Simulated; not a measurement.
## Sn₂NO₂: geometry relaxation (part 1 of 2)

System: Sn₂NO₂ (slab, 5 atoms in the cell).
Method: DFT PBE+D3(BJ), scalar-relativistic, plane waves, PAW, PAW set soft_1, spin-polarised.

The structure derives from an entry of the Crystallography Open Database. The input holds or restrains some coordinates. Forces given for the steps count only the free coordinates. Figures and captions count atoms from 1; the log counts them from 0 in places.

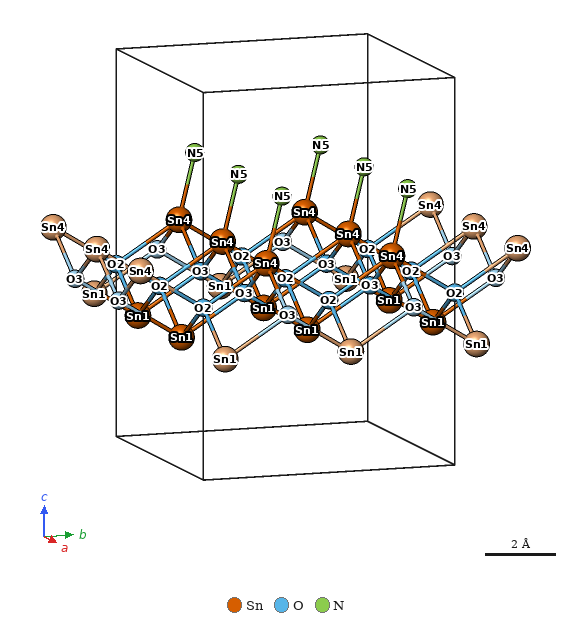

*The structure as given in the input (ball-and-stick view of the 2 × 2 repeat of the cell, with the vacuum cut short, seen slightly off an axis; neighbours outside the cell are drawn fainter; atoms are numbered from 1 in the order of the input). An atom can appear more than once, as a periodic image.*

Summary:

```csv
quantity,value
outcome,converged under the restraints of the input
electrons treated,45
free energy,−13563.5443 eV
"work function, top face",7.42 eV
"work function, bottom face",3.35 eV
Fermi energy,−0.880 eV
gap on the k-point mesh,none (metallic)
net moment of the cell,1.00 μB
integrated absolute moment,1.27 μB
final volume,260.69 Å³
work function (upper face),7.42 eV
"largest force (length of the vector) at the end, held atoms and coordinates included",0.455 eV/Å
hardware,"1 thread of Arm Neoverse V2, 24 GiB of memory available, shared host"
wall time,70 s
peak memory,0.53 GiB
```

Input file:
```yaml
crystal:
  lattice:
    - [3.820171348, 0.0, 0.0]
    - [0.0, 3.820171348, 0.0]
    - [0.0, 0.0, 17.8630352341]
  atoms:
    - { symbol: Sn, position: [0.5, 0.0, 0.2239261104] }
    - { symbol: O, position: [0.0, 0.0, 0.2900692715] }
    - { symbol: O, position: [0.5, 0.5, 0.2900692715] }
    - { symbol: Sn, position: [0.0, 0.5, 0.3562124326] }
    - { symbol: "N", position: [0.0, 0.625, 0.4643323995], spin: 3.0 }
basis:
  ecutwfc: 420
kpoints:
  mp_grid: { grid: [7, 7, 1] }
hamiltonian:
  xc: pbe
  pseudopotentials: { kind: paw, paw: { folder: soft_1 } }
  dispersion: d3bj
scf:
  occupations: { method: gaussian, width: 0.05 }
output:
  forces: true
  eigenvalues: true
  populations: true
magnetization:
  spin_polarized: true
relax:
  adjacent_minimum: "off"
  f_tol: 0.025
  max_steps: 16
  constraints: [{ sites: [0, 1, 2, 3] }, { sites: [4], fix: xy }]
efield:
  axis: 3
  dipole_correction: true
  ramp_width: 0.04
```

Command:
```bash
dft run input.yaml --threads 1 --pin off --max-ram 3072MiB --backend cpu --events-out ev --progress --plain --runs-dir out
```

Log:
```
Engine: dft, aarch64-unknown-linux-gnu
Pseudopotentials: kind: paw
Pseudopotential: Sn, paw, valence charge 14, recommended cutoff 420 eV (normal), [file]
Pseudopotential: O, paw, valence charge 6, recommended cutoff 420 eV (normal), [file]
Pseudopotential: N, paw, valence charge 5, recommended cutoff 420 eV (normal), [file]
Functional definition: PBE
  parameter kappa = 0.804
  parameter beta = 0.06672455060314922
  exchange = pbe_x(kappa = kappa, mu = beta*pi^2/3)
  correlation = pbe_c(beta = beta)
Crystal: 5 atoms, lattice volume = 260.688 Å³
Basis set: ecut = 420 eV, 5099 PW (Γ), exchange–correlation on 54×54×240 points (8 copies of the dense FFT grid, shifted against one another)
Bands: 29, of which v1, the nominal top of the filled ones, is band 23 counted from 1 (22 counted from 0)
Symmetry: 2 space group operations
k-points: 16 of 49 (time reversal used)
Non-local potential: Sn, projectors of the file, l = 0: 2, l = 1: 2, l = 2: 2, l = 3: 1
Non-local potential: O, projectors of the file, l = 0: 2, l = 1: 2, l = 2: 1
Non-local potential: N, projectors of the file, l = 0: 2, l = 1: 2, l = 2: 1
PAW form: soft (Blöchl's): semilocal exchange-correlation on the pseudo side does not see the compensation charge
PAW one-centre angular grid: Sn, 590 points (default); XC on 64 Gauss nodes
PAW one-centre angular grid: O, 110 points (default); XC on 64 Gauss nodes
PAW one-centre angular grid: N, 110 points (default); XC on 64 Gauss nodes
Initial density: superposition of atomic densities (neutral atoms: chi_scale 0, normalization atom)
Starting moments: Σ|m| = 3 μB on 1 of 5 sites
Initial wavefunctions: pseudopotential atomic-orbital guess
Functional: x = pbe(κ = 0.804, μ = 0.2195149727645171), c = pbe(β = 0.06672455060314922)
SCF iter   1: F=—  HF=-13566.881398 eV  |F-HF|=—  |Δ(HF+E_count)|=         —  Δρ=4.91e-2 (↑3.42e-2 ↓4.91e-2)  dr2=1.75e1  dr2_m=1.18e0  M=1.028 μB ∫|m|=1.761 μB  β_m=0.30  ethr=3.10e-3  p=-0.000 e·Å  D=-2.45e-6 V/Å  ΔV_dip=0.00 eV  dr2_dipole=1.13e0  V_vac-E_F(+/−)=6.43/6.43 eV  ⟨swp⟩=7.2  Hψ=4433  notcnv=0
efield: sawtooth ramp at fractional position 0.8241 (placed from the atoms, in the widest stretch of the axis that holds none; the zero of the levels goes with the place), width 0.0400; the density the first Hamiltonian is built on has a dipole p = -0.000 e·Å; the dipole correction subtracts the counter field D = -2.45e-6 V/Å, which shifts the + side's vacuum level by +0.00 eV against the − side's; the planar-averaged density in the ramp window peaks in size at 1.5e-6 e/Å³
preconditioner: auto → LDOS  [metal: Δε(μ)=0.018 eV  Ē_g=17.467 eV  σ=0.050 eV  W_gap=0.20  n_scr=38 (ndim 8)  ℏωp=15.4 eV  f_vac=0.597  D(μ)=2.66/eV (n_scr^D=6)]
spin=Collinear: LDOS preconditioning applied to the charge; magnetization (m = ρ↑ − ρ↓) channel mixes plain (no charge-response kernel on spin).
SCF iter   2: F=—  HF=-13564.056031 eV  |F-HF|=—  |Δ(HF+E_count)|=    2.83e0  Δρ=2.92e-2 (↑1.38e-2 ↓2.92e-2)  dr2=5.24e0  dr2_m=6.08e-1  M=1.000 μB ∫|m|=1.640 μB  β_m=0.30  ethr=3.10e-3  p=-0.175 e·Å  D=-1.21e-1 V/Å  ΔV_dip=2.17 eV  dr2_dipole=4.96e-1  V_vac-E_F(+/−)=6.80/4.63 eV  ⟨swp⟩=3.0  Hψ=1844  notcnv=0  defer=69  κ⁻¹=1.0e0(r=1)
SCF iter   3: F=—  HF=-13563.534650 eV  |F-HF|=—  |Δ(HF+E_count)|=   5.21e-1  Δρ=1.90e-2 (↑1.10e-2 ↓1.90e-2)  dr2=1.96e0  dr2_m=3.01e-1  M=1.003 μB ∫|m|=1.603 μB  β_m=0.30  ethr=3.10e-3  p=-0.270 e·Å  D=-1.87e-1 V/Å  ΔV_dip=3.35 eV  dr2_dipole=1.45e-1  V_vac-E_F(+/−)=7.06/3.71 eV  ⟨swp⟩=2.2  Hψ=1592  notcnv=0  defer=69  κ⁻¹=4.2e-2(r=2)
SCF iter   4: F=—  HF=-13563.369643 eV  |F-HF|=—  |Δ(HF+E_count)|=   1.65e-1  Δρ=9.72e-3 (↑9.72e-3 ↓8.96e-3)  dr2=1.61e-1  dr2_m=1.51e-1  M=1.041 μB ∫|m|=1.613 μB  β_m=0.30  ethr=3.10e-3  p=-0.304 e·Å  D=-2.11e-1 V/Å  ΔV_dip=3.77 eV  dr2_dipole=5.80e-3  V_vac-E_F(+/−)=7.27/3.51 eV  ⟨swp⟩=2.2  Hψ=1112  notcnv=0  defer=69  κ⁻¹=1.0e-3(r=3)
SCF iter   5: F=—  HF=-13563.448534 eV  |F-HF|=—  |Δ(HF+E_count)|=   7.89e-2  Δρ=7.16e-3 (↑6.43e-3 ↓7.16e-3)  dr2=1.08e-1  dr2_m=9.00e-2  M=1.041 μB ∫|m|=1.551 μB  β_m=0.30  ethr=3.58e-4  p=-0.334 e·Å  D=-2.32e-1 V/Å  ΔV_dip=4.14 eV  dr2_dipole=4.52e-6  V_vac-E_F(+/−)=7.28/3.14 eV  ⟨swp⟩=2.9  Hψ=1706  notcnv=0  defer=70  κ⁻¹=7.0e-4(r=4)
SCF iter   6: F=—  HF=-13563.479718 eV  |F-HF|=—  |Δ(HF+E_count)|=   3.12e-2  Δρ=5.46e-3 (↑4.60e-3 ↓5.46e-3)  dr2=2.59e-2  dr2_m=5.60e-2  M=1.037 μB ∫|m|=1.504 μB  β_m=0.30  ethr=2.41e-4  p=-0.324 e·Å  D=-2.25e-1 V/Å  ΔV_dip=4.01 eV  dr2_dipole=5.48e-4  V_vac-E_F(+/−)=7.29/3.28 eV  ⟨swp⟩=2.6  Hψ=1155  notcnv=0  defer=70  κ⁻¹=2.8e-4(r=5)
SCF iter   7: F=—  HF=-13563.502817 eV  |F-HF|=—  |Δ(HF+E_count)|=   2.31e-2  Δρ=4.12e-3 (↑3.84e-3 ↓4.12e-3)  dr2=8.83e-3  dr2_m=3.58e-2  M=1.033 μB ∫|m|=1.469 μB  β_m=0.30  ethr=5.75e-5  p=-0.323 e·Å  D=-2.25e-1 V/Å  ΔV_dip=4.01 eV  dr2_dipole=3.62e-5  V_vac-E_F(+/−)=7.30/3.29 eV  ⟨swp⟩=2.0  Hψ=1158  notcnv=0  defer=70  κ⁻¹=1.5e-4(r=6)
SCF iter   8: F=—  HF=-13563.517884 eV  |F-HF|=—  |Δ(HF+E_count)|=   1.51e-2  Δρ=3.28e-3 (↑2.96e-3 ↓3.28e-3)  dr2=9.03e-4  dr2_m=2.32e-2  M=1.029 μB ∫|m|=1.439 μB  β_m=1.20  ethr=1.96e-5  p=-0.318 e·Å  D=-2.21e-1 V/Å  ΔV_dip=3.95 eV  dr2_dipole=1.83e-4  V_vac-E_F(+/−)=7.29/3.34 eV  ⟨swp⟩=2.6  Hψ=1763  notcnv=0  defer=71
Mixer restart at iter 8: flushing history
spin-set hold released at iteration 8 (site moments contracting): the magnetisation degrees of freedom join the quasi-Newton model from the next iteration; the mixer history was flushed
SCF iter   9: F=—  HF=-13563.535030 eV  |F-HF|=—  |Δ(HF+E_count)|=   1.71e-2  Δρ=1.06e-3 (↑6.72e-4 ↓1.06e-3)  dr2=4.65e-3  dr2_m=1.62e-3  M=1.001 μB ∫|m|=1.344 μB  β_m=0.36  ethr=2.01e-6  p=-0.319 e·Å  D=-2.22e-1 V/Å  ΔV_dip=3.96 eV  dr2_dipole=1.31e-3  V_vac-E_F(+/−)=7.34/3.38 eV  ⟨swp⟩=3.8  Hψ=1994  notcnv=0  defer=71
density mixer auto → msr1: a metal under ldos (density of states about μ 0.45 of a free-electron gas's, 38 screened modes)
SCF iter  10: F=—  HF=-13563.538079 eV  |F-HF|=—  |Δ(HF+E_count)|=   3.05e-3  Δρ=7.92e-4 (↑6.68e-4 ↓7.92e-4)  dr2=1.41e-3  dr2_m=1.18e-3  M=1.001 μB ∫|m|=1.332 μB  β_m=0.68  ethr=2.01e-6  p=-0.323 e·Å  D=-2.24e-1 V/Å  ΔV_dip=4.00 eV  dr2_dipole=3.64e-4  V_vac-E_F(+/−)=7.35/3.35 eV  ⟨swp⟩=2.0  Hψ=1218  notcnv=0  defer=71
SCF iter  11: F=—  HF=-13563.541898 eV  |F-HF|=—  |Δ(HF+E_count)|=   3.82e-3  Δρ=1.49e-4 (↑1.30e-4 ↓1.49e-4)  dr2=3.55e-5  dr2_m=4.02e-5  M=1.000 μB ∫|m|=1.287 μB  β_m=0.76  ethr=2.01e-6  p=-0.327 e·Å  D=-2.27e-1 V/Å  ΔV_dip=4.06 eV  dr2_dipole=3.68e-6  V_vac-E_F(+/−)=7.38/3.32 eV  ⟨swp⟩=3.0  Hψ=1683  notcnv=0  defer=71
SCF iter  12: F=—  HF=-13563.542004 eV  |F-HF|=—  |Δ(HF+E_count)|=   1.06e-4  Δρ=6.62e-5 (↑6.56e-5 ↓6.62e-5)  dr2=1.86e-5  dr2_m=6.40e-6  M=1.000 μB ∫|m|=1.283 μB  β_m=0.78  ethr=3.47e-8  p=-0.328 e·Å  D=-2.28e-1 V/Å  ΔV_dip=4.06 eV  dr2_dipole=2.90e-7  V_vac-E_F(+/−)=7.38/3.32 eV  ⟨swp⟩=16.6  Hψ=5931  notcnv=0
SCF iter  13: F=—  HF=-13563.542014 eV  |F-HF|=—  |Δ(HF+E_count)|=   1.01e-5  Δρ=4.83e-5 (↑4.83e-5 ↓4.32e-5)  dr2=1.79e-5  dr2_m=8.89e-7  M=1.000 μB ∫|m|=1.281 μB  β_m=0.67  ethr=3.47e-8  p=-0.328 e·Å  D=-2.27e-1 V/Å  ΔV_dip=4.06 eV  dr2_dipole=1.06e-7  V_vac-E_F(+/−)=7.38/3.32 eV  ⟨swp⟩=9.2  Hψ=4171  notcnv=0
SCF iter  14: F=-13563.542012 eV  HF=-13563.542013 eV  |F-HF|=2.38e-7  |Δ(HF+E_count)|=   1.65e-6  Δρ=1.17e-5 (↑9.43e-6 ↓1.17e-5)  dr2=6.83e-7  dr2_m=1.66e-7  M=1.000 μB ∫|m|=1.281 μB  ethr=3.47e-8  p=-0.328 e·Å  D=-2.27e-1 V/Å  ΔV_dip=4.06 eV  dr2_dipole=1.86e-8  V_vac-E_F(+/−)=7.38/3.32 eV  ⟨swp⟩=5.9  Hψ=3691  notcnv=0
SCF 1 converged in 14 iterations: F = -13563.542012 eV  dr2 = 6.83e-7
  greatest PAW one-centre occupation: 0.994 electrons in one spin orbital (limit 2), on the Sn atom at site 3 (counted from 0), in its partial waves of l = 2
relax step   1: F+E_penalty+E_count = -13563.54201241 eV  Δ(F+E_penalty+E_count) = +0.000e0 eV  max|allowed force component| = 2.827e-1 eV/Å  Δτ_max = 0.0000 Å  (14 SCF iters, dr2 threshold 1.56e-5 eV, accepted)
Initial density: handed on by an earlier stage of this run
Starting moments: Σ|m| = 3 μB on 1 of 5 sites; this step starts from the density that it was given
Initial wavefunctions: those handed on with the density
iter 1 solved again at ethr=5.38e-6 eV; its pass at ethr=3.10e-3 eV (dr2=2.42e-3 eV) is discarded
SCF iter   1: F=—  HF=-13563.543054 eV  |F-HF|=—  |Δ(HF+E_count)|=         —  Δρ=8.50e-4 (↑8.50e-4 ↓7.87e-4)  dr2=2.34e-3  dr2_m=1.11e-3  M=1.000 μB ∫|m|=1.268 μB  β_m=1.20  ethr=5.38e-6  p=-0.328 e·Å  D=-2.27e-1 V/Å  ΔV_dip=4.06 eV  dr2_dipole=2.11e-4  V_vac-E_F(+/−)=7.43/3.37 eV  ⟨swp⟩=2.0  Hψ=2831  notcnv=0  defer=44
efield: sawtooth ramp at fractional position 0.8241 (handed on by an earlier solve), width 0.0400; the density the first Hamiltonian is built on has a dipole p = -0.328 e·Å; the dipole correction subtracts the counter field D = -2.27e-1 V/Å, which shifts the + side's vacuum level by +4.06 eV against the − side's; the planar-averaged density in the ramp window peaks in size at 2.8e-6 e/Å³
preconditioner: auto → Resta (q_TF=auto, 2.036 Å⁻¹)  ε∞=1.8  [insulator: Δε(μ)=0.075 eV  Ē_g=17.137 eV  σ=0.050 eV  W_gap=0.66  n_scr=38 (ndim 8)  ℏωp=15.4 eV  f_vac=0.613  D(μ)=1.27/eV (n_scr^D=4)  ε∞_Penn≈1.8  vacuum switching on, ρ_ref=2.1e-2 e/Å³]
spin=Collinear: Resta preconditioning applied to the charge; magnetization (m = ρ↑ − ρ↓) channel mixes plain (no charge-response kernel on spin).
SCF iter   2: F=—  HF=-13563.544440 eV  |F-HF|=—  |Δ(HF+E_count)|=   1.39e-3  Δρ=3.52e-4 (↑2.69e-4 ↓3.52e-4)  dr2=2.13e-3  dr2_m=2.46e-5  M=1.000 μB ∫|m|=1.272 μB  β_m=1.20  ethr=5.20e-6  p=-0.332 e·Å  D=-2.31e-1 V/Å  ΔV_dip=4.12 eV  dr2_dipole=5.32e-4  V_vac-E_F(+/−)=7.43/3.31 eV  ⟨swp⟩=2.0  Hψ=1254  notcnv=0  defer=44  κ⁻¹=1.0e0(r=1)
density mixer auto → broyden: gapped, with many states about μ (density of states about μ 0.46 of a free-electron gas's, 38 screened modes)
SCF iter   3: F=—  HF=-13563.544236 eV  |F-HF|=—  |Δ(HF+E_count)|=   2.04e-4  Δρ=2.01e-4 (↑1.52e-4 ↓2.01e-4)  dr2=1.31e-4  dr2_m=4.35e-6  M=1.000 μB ∫|m|=1.269 μB  β_m=1.20  ethr=4.72e-6  p=-0.328 e·Å  D=-2.28e-1 V/Å  ΔV_dip=4.07 eV  dr2_dipole=1.45e-6  V_vac-E_F(+/−)=7.42/3.35 eV  ⟨swp⟩=1.9  Hψ=912  notcnv=0  defer=44  κ⁻¹=2.4e-2(r=2)
SCF iter   4: F=—  HF=-13563.544235 eV  |F-HF|=—  |Δ(HF+E_count)|=   8.45e-7  Δρ=1.07e-4 (↑1.07e-4 ↓9.97e-5)  dr2=3.09e-5  dr2_m=3.87e-7  M=1.000 μB ∫|m|=1.269 μB  β_m=1.20  ethr=2.90e-7  p=-0.328 e·Å  D=-2.28e-1 V/Å  ΔV_dip=4.07 eV  dr2_dipole=1.10e-6  V_vac-E_F(+/−)=7.42/3.35 eV  ⟨swp⟩=2.0  Hψ=1205  notcnv=0  defer=46  κ⁻¹=2.5e-3(r=3)
iter 5 did not close the SCF: its close was put off until two iterations running show no level that it waits for move by more than its bar (scf_convergence_deferred on its scf_iter line)
SCF iter   5: F=-13563.544245 eV  HF=-13563.544241 eV  |F-HF|=3.87e-6  |Δ(HF+E_count)|=   6.11e-6  Δρ=4.72e-5 (↑4.43e-5 ↓4.72e-5)  dr2=4.73e-6  dr2_m=4.42e-8  M=1.000 μB ∫|m|=1.269 μB  β_m=1.20  ethr=1.11e-8  p=-0.328 e·Å  D=-2.27e-1 V/Å  ΔV_dip=4.06 eV  dr2_dipole=2.44e-8  V_vac-E_F(+/−)=7.41/3.35 eV  ⟨swp⟩=9.5  Hψ=4790  notcnv=0  κ⁻¹=3.1e-4(r=4)
SCF iter   6: F=-13563.544245 eV  HF=-13563.544245 eV  |F-HF|=5.49e-7  |Δ(HF+E_count)|=   3.55e-6  Δρ=1.83e-5 (↑1.83e-5 ↓1.72e-5)  dr2=9.70e-7  dr2_m=6.09e-9  M=1.000 μB ∫|m|=1.269 μB  ethr=1.05e-8  p=-0.328 e·Å  D=-2.27e-1 V/Å  ΔV_dip=4.06 eV  dr2_dipole=7.21e-9  V_vac-E_F(+/−)=7.41/3.35 eV  ⟨swp⟩=3.7  Hψ=3369  notcnv=0
SCF 2 converged in 6 iterations: F = -13563.544245 eV  dr2 = 9.70e-7
relax step   2: F+E_penalty+E_count = -13563.54424539 eV  Δ(F+E_penalty+E_count) = -2.233e-3 eV  max|allowed force component| = 3.182e-2 eV/Å  Δτ_max = 0.0140 Å  (6 SCF iters, dr2 threshold 4.99e-6 eV, accepted)
```
